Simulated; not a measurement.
# square GeS₂ trilayer: X-ray emission and the states behind it

Square GeS₂ trilayer, with a = 3.472 Å in the plane. Calculated with the r²SCAN functional (a plane-wave cutoff of 500 eV and 8 × 8 × 1 k-points). Each emission line was made from the density of states around the emitting atom, broadened by 0.8 eV (Gaussian, full width) and by the core hole's lifetime, without transition matrix elements; energies count from the valence-band top, not from the core level.

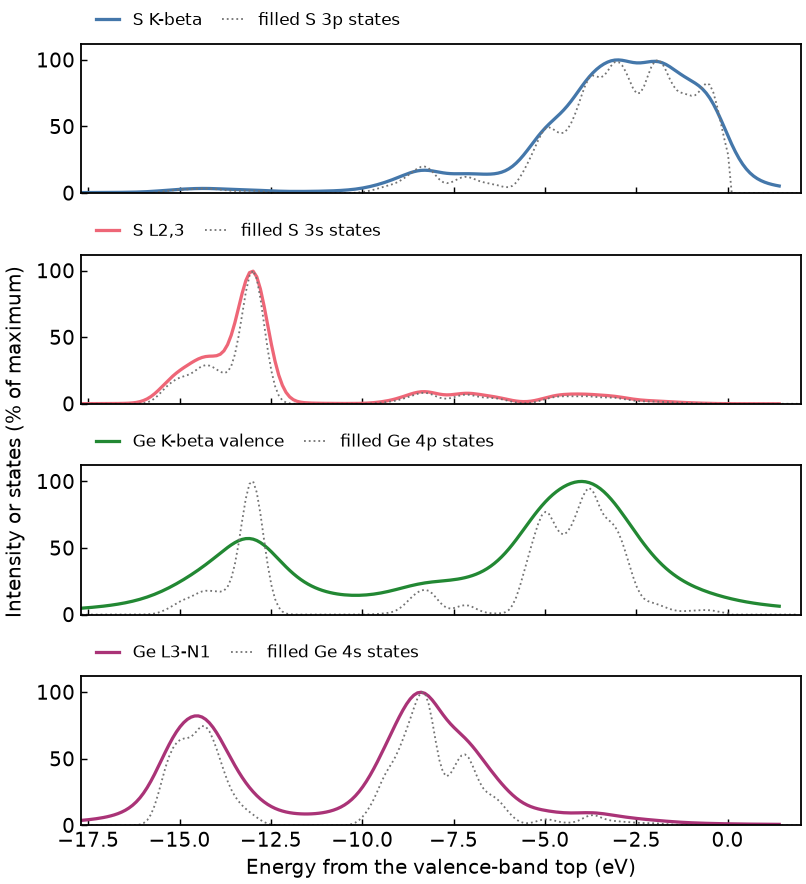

Maxima of at least 15 % of a line's height: S K-beta at −8.3 eV (17 %), −3.0 eV (100 %) and −2.0 eV (99 %); S L2,3 at −13.0 eV; Ge K-beta valence at −13.1 eV (57 %) and −4.0 eV (100 %); Ge L3-N1 at −14.5 eV (82 %) and −8.4 eV (100 %). Each line shows only some of the states around its own atom: S K-beta the p states of S; S L2,3 the s and d states of S (this run's projection holds S 3s alone); Ge K-beta valence the p states of Ge; Ge L3-N1 the s states of Ge.

Measured cost: 47 s on 4 threads of Arm Neoverse V2, shared host (SCF, states at listed k-points, fields at the nuclei and DOS, r2SCAN, GeS2, 9 atoms, k-mesh 8×8×1, cutoff 500 eV).
